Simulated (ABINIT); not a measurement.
# PbSe (Clausthalite): G0W0 in ABINIT against the exchange cutoff, part 2 of 2

How does the gap of PbSe (Clausthalite) converge in the exchange cutoff?

ABINIT 10.8.3; PBE and many-body steps on it, plane waves. Known limits of the many-body steps: not at the basis limit; model gap, bands may invert with spin-orbit coupling; exchange with frozen shells missing; screening runs away on this mesh; no spin-orbit coupling; coarse k mesh.

So far. Step 2 (Screening, 4×4×4 mesh, 145 bands, screening to 195.9 eV): Local fields lower ε∞ by 9 %. The value itself is an artefact of the mesh, where one narrow direct gap carries too much weight. Step 5 (15.6 Ha): The gap on the mesh goes from 0.30 eV to 0.70 eV, a correction of +0.40 eV.

## (6) 27.3 Ha

Level of this step: G0W0 on PBE, plane waves, norm-conserving pseudopotentials (ABINIT).

run.abi reads:

```
acell 3*1.0 Angstrom
rprim 
  -0.000000000000 3.060650000000 3.060650000000
  3.060650000000 0.000000000000 3.060650000000
  3.060650000000 3.060650000000 -0.000000000000
ntypat 2
znucl 82 34
natom 2
typat 1 2
xred 
  0.000000000000 0.000000000000 0.000000000000
  0.500000000000 0.500000000000 0.500000000000
pp_dirpath "pseudos"
pseudos "Pb.upf, Se.upf"
ecut 39
ngkpt 4 4 4
nshiftk 1
shiftk 0 0 0
kptopt 1
chksymbreak 0
istwfk *1
occopt 1
irdwfk 1
optdriver 4
nband 145
gwcalctyp 0
ecutsigx 27.3
symsigma 1
nkptgw 2
kptgw 
  0.5000000000 0.0000000000 0.0000000000
  0.0000000000 0.0000000000 0.0000000000
bdgw 
  13 18
  13 18
ecuteps 7.2
irdscr 1
ppmodel 1
indata_prefix "in"
outdata_prefix "out"
tmpdata_prefix "tmp"
```

On the command line:

```
$ OMP_NUM_THREADS=1 mpirun -n 8 abinit run.abi > log
```

Log:

```text
.Version 10.8.3 of ABINIT. v10.8.2 released Aug 2026.

 Symmetries : space group Fm -3 m (#225); Bravais cF (face-center cubic)
[... echo of the input left out ...]
== DATASET  1 ==================================================================
-   mpi_nproc: 8, omp_nthreads: 1 (-1 if OMP is not activated)

--- !DatasetInfo
iteration_state: {dtset: 1, }
dimensions: {natom: 2, nkpt: 8, mband: 145, nsppol: 1, nspinor: 1, nspden: 1, mpw: 4573, }
cutoff_energies: {ecut:  39.0, pawecutdg:  -1.0, }
[...]
Band     E0 <VxcDFT>   SigX SigC(E0)      Z dSigC/dE  Sig(E)    E-E0       E
[...]
17   8.998 -11.271  -7.663  -4.176   0.785  -0.273 -11.716  -0.446   8.553
       18   8.998 -11.271  -7.663  -4.176   0.785  -0.273 -11.716  -0.446   8.553

== END DATASET(S) ==============================================================
================================================================================

 -outvars: echo values of variables after computation  --------
           etotal      0.0000000000E+00
            nband         145
             nkpt           8
          spgroup         225
 [... the other variables as echoed above ...]

 Calculation completed.
```

The job ended after 21 s (8 MPI ranks of Intel Xeon Platinum 8259CL at 2.50GHz (Skylake/Cascade Lake), shared host; peak memory 2.4 GiB; 2.7 min of CPU time).

Numbers from this step:

```
G0W0 gap on the points computed              : 0.7240 eV
starting gap on the mesh                     : 0.2973 eV
k of the valence top                         : 0.5, 0, 0
k of the conduction bottom                   : 0.5, 0, 0
least direct G0W0 gap on the computed points : 0.7240 eV
```

Against the run before, the gap moves by +0.025 eV.

## (7) 39 Ha

Edit run.abi of step 6 so:

```diff
@@ -26,3 +26,3 @@
 gwcalctyp 0
-ecutsigx 27.3
+ecutsigx 39
 symsigma 1
```

Log:

```text
.Version 10.8.3 of ABINIT. v10.8.2 released Aug 2026.

 Symmetries : space group Fm -3 m (#225); Bravais cF (face-center cubic)
[... echo of the input left out ...]
== DATASET  1 ==================================================================
-   mpi_nproc: 8, omp_nthreads: 1 (-1 if OMP is not activated)

--- !DatasetInfo
iteration_state: {dtset: 1, }
dimensions: {natom: 2, nkpt: 8, mband: 145, nsppol: 1, nspinor: 1, nspden: 1, mpw: 4573, }
cutoff_energies: {ecut:  39.0, pawecutdg:  -1.0, }
[...]
Band     E0 <VxcDFT>   SigX SigC(E0)      Z dSigC/dE  Sig(E)    E-E0       E
[...]
17   8.998 -11.271  -7.663  -4.176   0.785  -0.273 -11.717  -0.446   8.553
       18   8.998 -11.271  -7.663  -4.176   0.785  -0.273 -11.717  -0.446   8.553

== END DATASET(S) ==============================================================
================================================================================

 -outvars: echo values of variables after computation  --------
           etotal      0.0000000000E+00
            nband         145
             nkpt           8
          spgroup         225
 [... the other variables as echoed above ...]

 Calculation completed.
```

Run time: 21 s. Hardware: 8 MPI ranks; peak memory 2.4 GiB; 2.8 min of CPU time.

Numbers from this step:

```
G0W0 gap on the points computed              : 0.7230 eV
starting gap on the mesh                     : 0.2973 eV
k of the valence top                         : 0.5, 0, 0
k of the conduction bottom                   : 0.5, 0, 0
least direct G0W0 gap on the computed points : 0.7230 eV
```

Against the run before, the gap moves by −0.001 eV.

## (8) Side by side

Times are wall times on 8 MPI ranks of Intel Xeon Platinum 8259CL at 2.50GHz (Skylake/Cascade Lake), shared host, good to a factor of about two. A run's time includes the screening step that it read.

```csv
run,mesh,bands,screening cutoff (eV),DFT gap (eV),gap on the mesh (eV),direct (eV),ε∞ used,time
3.9 Ha,4×4×4,145,195.9,0.297,0.378,0.378,106.23,87 s
7.8 Ha,4×4×4,145,195.9,0.297,0.639,0.639,106.23,100 s
15.6 Ha,4×4×4,145,195.9,0.297,0.699,0.699,106.23,1.7 min
27.3 Ha,4×4×4,145,195.9,0.297,0.724,0.724,106.23,1.7 min
39 Ha,4×4×4,145,195.9,0.297,0.723,0.723,106.23,1.7 min
```

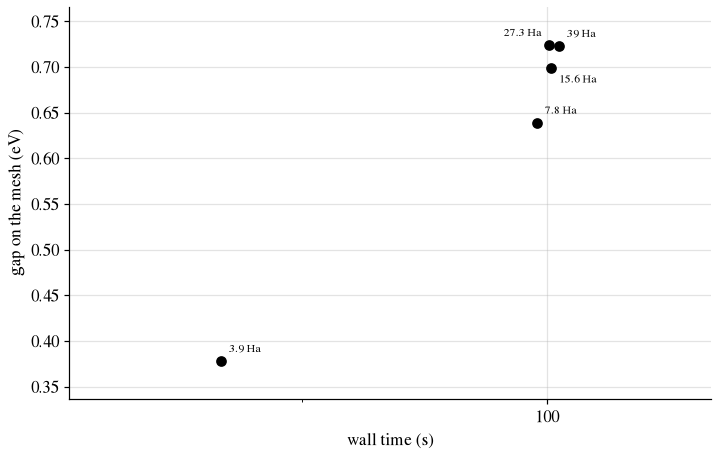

Result against wall time.

## (9) What came out

```json
{"3.9 Ha": "0.378 eV", "7.8 Ha": "0.639 eV", "15.6 Ha": "0.699 eV", "27.3 Ha": "0.724 eV", "39 Ha": "0.723 eV", "known limits": "not at the basis limit; model gap, bands may invert with spin-orbit coupling; exchange with frozen shells missing; screening runs away on this mesh; no spin-orbit coupling; coarse k mesh"}
```

The setting moved: exchange cutoff. From 3.9 Ha to 39 Ha the gap moves by +0.34 eV. It holds to 0.03 eV from 15.6 Ha on. Bands and screening cutoff are coupled, so a series along one setting does not show full convergence. Below the screening cutoff the correlation part is cut too. Bands and cutoff are finite, so the gap is not at the basis limit. The miss can reach some tenths of an eV and take either sign; the mesh is an error of its own. In the G0W0 runs levels were corrected at 2 k points alone, so a gap called «on the mesh» is the least over those, and an edge elsewhere would be missed. The 4×4×4 mesh is coarse for this cell, which bears on the long-range parts of exchange and screening. Where an edge is built on 6p states of lead, bismuth or thallium, scalar-relativistic gaps usually stand too wide, by a few tenths to over one eV. With atoms this heavy and so narrow a gap, spin-orbit coupling can invert the bands. These scalar-relativistic gaps are then model values, not to be set against experiment, and a spin-orbit change taken from DFT can't simply be added. The norm-conserving file of at least one element keeps a d shell over frozen s and p shells of the same row. Exchange with those shells is missing from the self-energy, an error of 0.3 to 0.9 eV in cases checked, whose sign depends on which edge lies on those atoms. For the PBE start: On this mesh the RPA ε∞ passes 90, more than nearly any semiconductor shows; a coarse mesh does this where one point with a narrow direct gap carries much weight. The screening is then too strong, and the G0W0 gap should not be taken as the material's.

[Paths, hosts, dates, memory and timing lines, banners, echoed tables and standing remarks are left out of the program output.]

[Logs are printed without paths, hosts, clocks, repeated set-up lines and the standing remarks that a program may print on its own settings, such as how far it seeks lower states.]

[Runs of the session that timed out or met a known fault of the program may be left out.]

[Hosts, paths, dates, database ids (printed as entryN), source tags and the programs' standing remarks are cut or masked in the printed files.]

[G0W0 gaps are taken among the corrected bands and points alone; a level outside them can change the order at an edge.]

[Where the unnamed code stands beside ABINIT at settings called matched, ABINIT's density can come from a denser mesh and the files from another edition; pairs whose starting gaps differed by over 0.03 eV were left out, so agreement reads better than it is.]
